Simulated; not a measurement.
**NaGe+ (triplet): correlated methods under varied settings at distance Ge1–Na2 = 4.358 Å**

Aim: run NaGe+ (triplet) at one geometry under a spread of methods and options, and see what each costs and gives.

The runs use an electronic-structure code, Gaussian basis; the settings change from run to run.

53 further runs of the same task are left out: 29 for a known fault of the program, 18 that didn't finish, 6 set aside as unsound or not needed.

## (1) What is computed

The geometry derives from a PBE0/def2-TZVP stationary point (not a proven minimum). One bond is set to the value named and the two fragments are kept rigid. No spin-orbit coupling is included. The filled d shell of Ge may be among the frozen orbitals whatever the setting's name suggests; the logs give the count.

2 atoms, charge 1, spin multiplicity 3.

Atoms are counted from 1 here; the program's logs count them from 0.

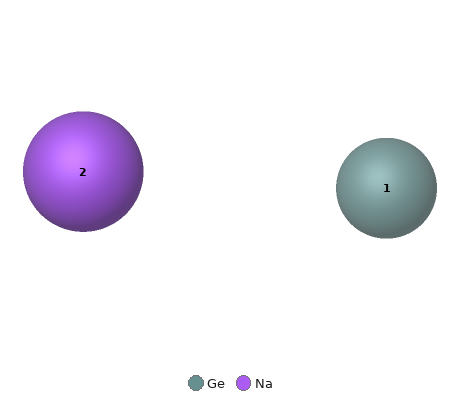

The geometry (germanium teal, sodium purple); atoms are numbered from 1 in the order of the file.

## (2) CISD/aug-cc-pVDZ

File in.yaml:

```yaml
crystal:
  periodic: [false, false, false]
  atoms:
    - {symbol: Ge, position_ang: [0.000000, 0.000000, 0.000000]}
    - {symbol: Na, position_ang: [0.000000, 0.000000, 4.358000]}
basis:
  gaussian: {orbitals: aug-cc-pVDZ}
total_charge: 1
magnetization: {spin_polarized: false, initial_magnetization: 2}
correlation: {active_space: {ras: {orbitals: [1, 2, 41], electrons: 4, max_holes: 2, max_particles: 2}, fixed_orbitals: true}}
scf: {lower_state_search: full}
output: {forces: true}
```

Run with:

```bash
$ dft run in.yaml --threads 1 --pin off --events-out ev --progress --plain --max-ram 2393MiB
```

Standard output:

```text
Functional definition: HF
  name "HF"
  cite "Fock, Z. Phys. 61, 126 (1930) doi:10.1007/BF01340294"
  parent pbe
  exchange = exact_x
  correlation = 0
663 factors; integrals over basis functions are off by at most 3.6e-4 eV
mean field evaluation 1: about -60870.8692 eV, gradient 7.0e0 eV
mean field evaluation 2: about -60870.8702 eV, gradient 7.0e0 eV
mean field evaluation 4: about -60871.0702 eV, gradient 3.5e-1 eV
mean field evaluation 8: about -60871.0714 eV, gradient 9.1e-2 eV
mean field evaluation 16: about -60871.0518 eV, gradient 1.1e0 eV
mean field evaluation 32: about -60870.6952 eV, gradient 8.0e-7 eV
mean field evaluation 64: about -60871.0401 eV, gradient 5.1e-1 eV
mean field evaluation 96: about -60871.0716 eV, gradient 1.0e-6 eV
mean field evaluation 128: about -60871.0560 eV, gradient 1.2e0 eV
mean field -60871.07162315 eV, -2236.9706222563 hartree, gradient 1.2e-6 eV, S^2 2.000000; 13 other end points of the search recorded, 0 dependent functions left out
reference -60871.07162315 eV, -2236.9706222563 hartree; 22, 20 occupied and 41, 43 virtual orbitals, 663 factors
state -60872.71891850 eV, -2237.0311592441 hartree
the calculation of the forces begins
Total energy: -60872.71891850 eV, -2237.0311592441 hartree
Atom 0 at     0.000000     0.000000     0.000000 Å, force    -0.000000     0.000000     0.196552 eV/Å
Atom 1 at     0.000000     0.000000     4.358000 Å, force     0.000000     0.000000    -0.196552 eV/Å
Dipole moment:    -0.000000     0.000000     2.778264 e Å
```

Run time: 6.5 s. Hardware: 1 thread of Arm Neoverse V1, shared host.

From the report: 5,724 determinants.

## (3) CCSD(T) on ROHF/cc-pVDZ

File in.yaml:

```yaml
crystal:
  periodic: [false, false, false]
  atoms:
    - {symbol: Ge, position_ang: [0.000000, 0.000000, 0.000000]}
    - {symbol: Na, position_ang: [0.000000, 0.000000, 4.358000]}
basis:
  gaussian: {orbitals: cc-pVDZ}
total_charge: 1
magnetization: {spin_polarized: false, initial_magnetization: 2}
correlation: {method: ccsd_t, electrons: outside_noble_gas}
scf: {omitted_lower_state_checks: [cluster_reference]}
output: {forces: true}
```

The command is unchanged.

Standard output (excerpt; [...] marks lines left out):

```text
Functional definition: HF
  name "HF"
  cite "Fock, Z. Phys. 61, 126 (1930) doi:10.1007/BF01340294"
  parent pbe
[...]
496 factors; integrals over basis functions are off by at most 3.1e-4 eV
[...]
mean field -60871.03630265 eV, -2236.9693242522 hartree, gradient 1.1e-6 eV, S^2 2.000000; 9 other end points of the search recorded, 0 dependent functions left out
19 core orbitals not correlated: weight in the atoms' cores, before any rotation towards them, 1.000 or more for the frozen orbitals, at most 0.000 for the correlated occupied ones
reference -60871.03630265 eV, -2236.9693242522 hartree; 3, 1 occupied and 23, 25 virtual orbitals, 496 factors
second order -1.12483207 eV of doubles, -0.05123021 eV of singles
cycle   1  -1.48454854 eV  change   -3.1e-1 eV  update   5.0e-2
[...]
cycle  13  -1.61066034 eV  change   -1.5e-9 eV  update   8.8e-8
perturbative correction -0.02295662 eV, -0.0008436403 hartree
[...]
Total energy: -60872.66991962 eV, -2237.0293585683 hartree
Atom 0 at     0.000000     0.000000     0.000000 Å, force    -0.000000    -0.000000     0.209631 eV/Å
Atom 1 at     0.000000     0.000000     4.358000 Å, force     0.000000     0.000000    -0.209631 eV/Å
Dipole moment:    -0.000000     0.000000     2.830774 e Å
Checks for a lower state left out: cluster_reference
```

Run time: 2.5 s. Hardware: 1 thread of Arm Neoverse V1, shared host.

From the report: correlation -1.6336 eV; T1 0.019; largest double amplitude 0.07.

## (4) HF/def2-mTZVP

File in.yaml:

```yaml
crystal:
  periodic: [false, false, false]
  atoms:
    - {symbol: Ge, position_ang: [0.000000, 0.000000, 0.000000]}
    - {symbol: Na, position_ang: [0.000000, 0.000000, 4.358000]}
basis:
  gaussian: {orbitals: def2-mTZVP, fitting: {mean_field: def2-universal-jkfit}}
total_charge: 1
magnetization: {spin_polarized: false, initial_magnetization: 2}
hamiltonian: {xc: hf}
output: {orbitals: {seedname: orbitals}}
```

The command is unchanged.

Standard output:

```text
Functional definition: HF
  name "HF"
  cite "Fock, Z. Phys. 61, 126 (1930) doi:10.1007/BF01340294"
  parent pbe
  exchange = exact_x
  correlation = 0
378 factors; integrals over basis functions are off by at most 2.8e-3 eV
mean field evaluation 1: about -60871.5709 eV, gradient 1.0e1 eV
mean field evaluation 2: about -60871.7036 eV, gradient 7.8e0 eV
mean field evaluation 4: about -60871.7484 eV, gradient 1.6e-1 eV
mean field evaluation 8: about -60871.5619 eV, gradient 1.7e0 eV
mean field evaluation 16: about -60871.7386 eV, gradient 2.7e-1 eV
mean field evaluation 32: about -60871.3831 eV, gradient 1.1e-4 eV
mean field -60871.74869387 eV, -2236.9955041467 hartree, gradient 2.1e-5 eV, S^2 2.000000; 4 other end points of the search recorded, 0 dependent functions left out
reference -60871.74869387 eV, -2236.9955041467 hartree; 22, 20 occupied and 28, 30 virtual orbitals, 378 factors
Total energy: -60871.74869387 eV, -2236.9955041467 hartree
```

Run time: 0.87 s. Hardware: 1 thread of Arm Neoverse V1, shared host.

## (5) CISDT/pcseg-2

File in.yaml:

```yaml
crystal:
  periodic: [false, false, false]
  atoms:
    - {symbol: Ge, position_ang: [0.000000, 0.000000, 0.000000]}
    - {symbol: Na, position_ang: [0.000000, 0.000000, 4.358000]}
basis:
  gaussian: {orbitals: pcseg-2}
total_charge: 1
magnetization: {spin_polarized: false, initial_magnetization: 2}
correlation: {active_space: {ras: {orbitals: [1, 2, 40], electrons: 4, max_holes: 3, max_particles: 3}, fixed_orbitals: true}}
output: {forces: true}
```

The command is unchanged.

Standard output (excerpt; [...] marks lines left out):

```text
Functional definition: HF
  name "HF"
  cite "Fock, Z. Phys. 61, 126 (1930) doi:10.1007/BF01340294"
  parent pbe
[...]
463 factors; integrals over basis functions are off by at most 4.3e-4 eV
[...]
mean field -60871.99135500 eV, -2237.0044217784 hartree, gradient 3.2e-6 eV, S^2 2.000000; 10 other end points of the search recorded, 0 dependent functions left out
reference -60871.99135500 eV, -2237.0044217784 hartree; 22, 20 occupied and 40, 42 virtual orbitals, 463 factors
state -60873.88355766 eV, -2237.0739589439 hartree
[...]
Total energy: -60873.88355766 eV, -2237.0739589439 hartree
Atom 0 at     0.000000     0.000000     0.000000 Å, force     0.000000    -0.000000     0.199813 eV/Å
Atom 1 at     0.000000     0.000000     4.358000 Å, force    -0.000000     0.000000    -0.199813 eV/Å
Dipole moment:    -0.000000    -0.000000     2.852967 e Å
```

It took 4.6 s on 1 thread of Arm Neoverse V1, shared host.

From the report: 52,606 determinants.

## (6) MRCISD+Q(4,4)/STO-3G

File in.yaml:

```yaml
crystal:
  periodic: [false, false, false]
  atoms:
    - {symbol: Ge, position_ang: [0.000000, 0.000000, 0.000000]}
    - {symbol: Na, position_ang: [0.000000, 0.000000, 4.358000]}
basis:
  gaussian: {orbitals: STO-3G, point_charges: [{charge: -1.00, position_ang: [4.121, 0.272, 0.097]}]}
total_charge: 1
magnetization: {spin_polarized: false, initial_magnetization: 2}
correlation: {method: fic_mrcisd_q, electrons: outside_noble_gas, active_space: {window: {electrons: 4, orbitals: 4}, states: [{multiplicity: 3, weights: [0.5, 1, 1]}, {multiplicity: 5, weights: [1]}]}}
accuracy: high
```

Launched as before.

Standard output (excerpt; [...] marks lines left out):

```text
Functional definition: HF
  name "HF"
  cite "Fock, Z. Phys. 61, 126 (1930) doi:10.1007/BF01340294"
  parent pbe
[...]
325 factors; integrals over basis functions are off by at most 6.5e-9 eV
[...]
mean field -60178.54061187 eV, -2211.5205770063 hartree, gradient 1.6e-8 eV, S^2 2.000000; 9 other end points of the search recorded, 0 dependent functions left out
reference -60178.54061187 eV, -2211.5205770063 hartree; 22, 20 occupied and 5, 7 virtual orbitals, 325 factors
state -60178.88500168 eV, -2211.5332330986 hartree
state -60178.68680020 eV, -2211.5259493285 hartree
state -60178.51692245 eV, -2211.5197064363 hartree
contracted CI cycle   1: correlation 0.00000000 eV, 0.0000000000 hartree, residual 1.17e-1 eV
contracted CI cycle   2: correlation -0.00068702 eV, -0.0000252475 hartree, residual 1.15e-2 eV
[...]
contracted CI cycle   3: correlation -0.00096973 eV, -0.0000356369 hartree, residual 9.25e-4 eV
contracted CI cycle   4: correlation -0.00096975 eV, -0.0000356377 hartree, residual 9.63e-5 eV
contracted CI cycle   5: correlation -0.00096975 eV, -0.0000356377 hartree, residual 9.74e-6 eV
state -60178.51692245 eV, -2211.5197064363 hartree; corrected -60178.51789225 eV, -2211.5197420758 hartree
state -60175.48034906 eV, -2211.4081144225 hartree
contracted CI cycle   1: correlation 0.00000000 eV, 0.0000000000 hartree, residual 5.62e-2 eV
contracted CI cycle   2: correlation -0.00017081 eV, -0.0000062772 hartree, residual 4.95e-3 eV
contracted CI cycle   3: correlation -0.00017273 eV, -0.0000063476 hartree, residual 3.17e-4 eV
contracted CI cycle   4: correlation -0.00017273 eV, -0.0000063478 hartree, residual 1.37e-5 eV
contracted CI cycle   5: correlation -0.00017273 eV, -0.0000063478 hartree, residual 1.13e-6 eV
state -60175.48034906 eV, -2211.4081144225 hartree; corrected -60175.48052180 eV, -2211.4081207704 hartree
Total energy: -60177.75107264 eV, -2211.4915619747 hartree
```

Run time: 0.72 s. Hardware: 1 thread of Arm Neoverse V1, shared host.

From the report: 36 determinants; active occupations (of the averaged states) 1.69, 0.86, 0.73, 0.72.

## (7) CCSDT on UHF/6-31G*

File in.yaml:

```yaml
crystal:
  periodic: [false, false, false]
  atoms:
    - {symbol: Ge, position_ang: [0.000000, 0.000000, 0.000000]}
    - {symbol: Na, position_ang: [0.000000, 0.000000, 4.358000]}
basis:
  gaussian: {orbitals: "6-31G*"}
total_charge: 1
magnetization: {spin_polarized: true, initial_magnetization: 2}
correlation: {method: ccsdt, electrons: outside_noble_gas}
scf: {lower_state_search: off}
```

Same command.

Standard output (excerpt; [...] marks lines left out):

```text
Functional definition: HF
  name "HF"
  cite "Fock, Z. Phys. 61, 126 (1930) doi:10.1007/BF01340294"
  parent pbe
[...]
776 factors; integrals over basis functions are off by at most 1.3e-7 eV
[...]
mean field -60863.87458687 eV, -2236.7061360515 hartree, gradient 1.5e-6 eV, S^2 2.008326; 0 other end points of the search recorded, 0 dependent functions left out
19 core orbitals not correlated: weight in the atoms' cores, before any rotation towards them, 1.000 or more for the frozen orbitals, at most 0.000 for the correlated occupied ones
reference -60863.87458687 eV, -2236.7061360515 hartree; 3, 1 occupied and 32, 34 virtual orbitals, 776 factors
second order -1.08998875 eV of doubles, -0.00000000 eV of singles
cycle   1  -1.38081522 eV  change   -2.9e-1 eV  update   5.0e-2
[...]
cycle  15  -1.53978111 eV  change   -2.3e-8 eV  update   3.0e-7
Total energy: -60865.41436797 eV, -2236.7627219634 hartree
Checks for a lower state left out: stability, starts, cluster_reference, orbital_swaps, neighbouring_geometries, increment
```

It took 2.9 s on 1 thread of Arm Neoverse V1, shared host.

From the report: ⟨S²⟩ of the determinant 2.008 (pure triplet: 2.00); correlation -1.5398 eV; T1 0.009; largest double amplitude 0.07.

## (8) BCCD/6-31G

File in.yaml:

```yaml
crystal:
  periodic: [false, false, false]
  atoms:
    - {symbol: Ge, position_ang: [0.000000, 0.000000, 0.000000]}
    - {symbol: Na, position_ang: [0.000000, 0.000000, 4.358000]}
basis:
  gaussian: {orbitals: 6-31G}
total_charge: 1
magnetization: {spin_polarized: true, initial_magnetization: 2}
hamiltonian: {xc: {name: B3LYP}}
correlation: {method: bccd, electrons: outside_noble_gas}
scf: {lower_state_search: off}
```

Launched as before.

Standard output (excerpt; [...] marks lines left out):

```text
Functional definition: B3LYP
  name "B3LYP"
  cite "Stephens, Devlin, Chabalowski & Frisch, J. Phys. Chem. 98, 11623 (1994) doi:10.1021/j100096a001"
  cite "Becke, Phys. Rev. A 38, 3098 (1988) doi:10.1103/PhysRevA.38.3098"
  cite "Lee, Yang & Parr, Phys. Rev. B 37, 785 (1988) doi:10.1103/PhysRevB.37.785"
  cite "Vosko, Wilk & Nusair, Can. J. Phys. 58, 1200 (1980) doi:10.1139/p80-159"
[...]
382 factors; integrals over basis functions are off by at most 4.5e-4 eV
[...]
mean field -60918.42342039 eV, -2238.7107687087 hartree, gradient 4.9e-6 eV, S^2 2.000195; 0 other end points of the search recorded, 0 dependent functions left out
19 core orbitals not correlated: weight in the atoms' cores, before any rotation towards them, 1.000 or more for the frozen orbitals, at most 0.000 for the correlated occupied ones
reference -60862.30197962 eV, -2236.6483438011 hartree; 3, 1 occupied and 20, 22 virtual orbitals, 382 factors
second order -0.50552922 eV of doubles, -0.08695576 eV of singles
cycle   1  -0.76227841 eV  change   -1.7e-1 eV  update   4.6e-2
[...]
cycle  10  -0.84266901 eV  change   -1.3e-6 eV  update   2.2e-6
Total energy: -60863.14464863 eV, -2236.6793113159 hartree
Checks for a lower state left out: stability, starts, cluster_reference, orbital_swaps, neighbouring_geometries, increment
```

It took 1.4 s on 1 thread of Arm Neoverse V1, shared host.

From the report: ⟨S²⟩ of the determinant 2.000 (pure triplet: 2.00); correlation -0.8427 eV; largest double amplitude 0.07.

## (9) CISDT/6-31G*

File in.yaml:

```yaml
crystal:
  periodic: [false, false, false]
  atoms:
    - {symbol: Ge, position_ang: [0.000000, 0.000000, 0.000000]}
    - {symbol: Na, position_ang: [0.000000, 0.000000, 4.358000]}
basis:
  gaussian: {orbitals: "6-31G*", point_charges: [{charge: -1.00, position_ang: [3.411, -0.839, 0.001]}]}
total_charge: 1
magnetization: {spin_polarized: false, initial_magnetization: 2}
hamiltonian: {pseudopotentials: {relativity: scalar}}
correlation: {active_space: {ras: {orbitals: [1, 2, 32], electrons: 4, max_holes: 3, max_particles: 3}, fixed_orbitals: true}}
```

Same command.

Standard output:

```text
Functional definition: HF
  name "HF"
  cite "Fock, Z. Phys. 61, 126 (1930) doi:10.1007/BF01340294"
  parent pbe
  exchange = exact_x
  correlation = 0
468 factors; integrals over basis functions are off by at most 2.7e-4 eV
mean field evaluation 1: about -61345.5294 eV, gradient 1.3e1 eV
mean field evaluation 2: about -61345.5316 eV, gradient 1.2e1 eV
mean field evaluation 4: about -61345.7600 eV, gradient 4.7e-1 eV
mean field evaluation 8: about -61345.7621 eV, gradient 1.4e-1 eV
mean field evaluation 16: about -61345.7174 eV, gradient 1.6e0 eV
mean field evaluation 32: about -61345.3110 eV, gradient 4.9e-2 eV
mean field -61345.76285744 eV, -2254.4152033593 hartree, gradient 4.1e-6 eV, S^2 2.000000; 8 other end points of the search recorded, 0 dependent functions left out
reference -61345.76285744 eV, -2254.4152033593 hartree; 22, 20 occupied and 32, 34 virtual orbitals, 468 factors
state -61347.34089172 eV, -2254.4731950494 hartree
Total energy: -61347.34089172 eV, -2254.4731950494 hartree
Relativity: scalar
```

Wall time 2 s (1 thread of Arm Neoverse V1, shared host).

From the report: 108,009 determinants.

## (10) HF/def2-SVP

File in.yaml:

```yaml
crystal:
  periodic: [false, false, false]
  atoms:
    - {symbol: Ge, position_ang: [0.000000, 0.000000, 0.000000]}
    - {symbol: Na, position_ang: [0.000000, 0.000000, 4.358000]}
basis:
  gaussian: {orbitals: def2-SVP}
total_charge: 1
magnetization: {spin_polarized: true, initial_magnetization: 2}
hamiltonian: {xc: hf}
accuracy: high
output: {orbitals: {seedname: orbitals}}
```

Launched as before.

Standard output:

```text
Functional definition: HF
  name "HF"
  cite "Fock, Z. Phys. 61, 126 (1930) doi:10.1007/BF01340294"
  parent pbe
  exchange = exact_x
  correlation = 0
720 factors; integrals over basis functions are off by at most 5.9e-9 eV
mean field evaluation 1: about -60862.8469 eV, gradient 7.9e0 eV
mean field evaluation 2: about -60862.8549 eV, gradient 7.8e0 eV
mean field evaluation 4: about -60863.1882 eV, gradient 7.3e-1 eV
mean field evaluation 8: about -60863.1990 eV, gradient 3.2e-3 eV
mean field evaluation 16: about -60862.1867 eV, gradient 5.5e0 eV
mean field evaluation 32: about -60862.8367 eV, gradient 4.6e-1 eV
mean field evaluation 64: about -60863.1885 eV, gradient 7.3e-1 eV
mean field -60863.19899563 eV, -2236.6813085316 hartree, gradient 9.2e-9 eV, S^2 2.009128; 4 other end points of the search recorded, 0 dependent functions left out
reference -60863.19899563 eV, -2236.6813085316 hartree; 22, 20 occupied and 25, 27 virtual orbitals, 720 factors
Total energy: -60863.19899563 eV, -2236.6813085316 hartree
```

Wall time 1.4 s (1 thread of Arm Neoverse V1, shared host).

From the report: ⟨S²⟩ of the determinant 2.009 (pure triplet: 2.00).

## (11) All runs side by side

```csv
level,correlated,functions,energy (eV),time
CISD/aug-cc-pVDZ,outside noble gas,63,-60872.7189,6.5 s
CCSD(T) on ROHF/cc-pVDZ,outside noble gas,45,-60872.6699,2.5 s
HF/def2-mTZVP,,50,-60871.7487,0.87 s
CISDT/pcseg-2,outside noble gas,62,-60873.8836,4.6 s
"MRCISD+Q(4,4)/STO-3G (mean of several states, beside a point charge)",outside noble gas,27,-60177.7511,0.72 s
CCSDT on UHF/6-31G*,outside noble gas,54,-60865.4144,2.9 s
BCCD/6-31G (on B3LYP orbitals),outside noble gas,42,-60863.1446,1.4 s
"CISDT/6-31G* (beside a point charge, relativity set)",outside noble gas,54,-61347.3409,2 s
HF/def2-SVP,,47,-60863.1990,1.4 s
```

## (12) What came out

| quantity | value |
| --- | --- |
| runs | 9 |
| quickest | MRCISD+Q(4,4)/STO-3G (mean of several states, beside a point charge), 0.72 s |
| slowest | CISD/aug-cc-pVDZ, 6.5 s |

Total energies in different bases, with other cores or another treatment of relativity can't be set against each other. CISD/aug-cc-pVDZ took 9 times as long as MRCISD+Q(4,4)/STO-3G (mean of several states, beside a point charge); the jobs differ in more than the method.
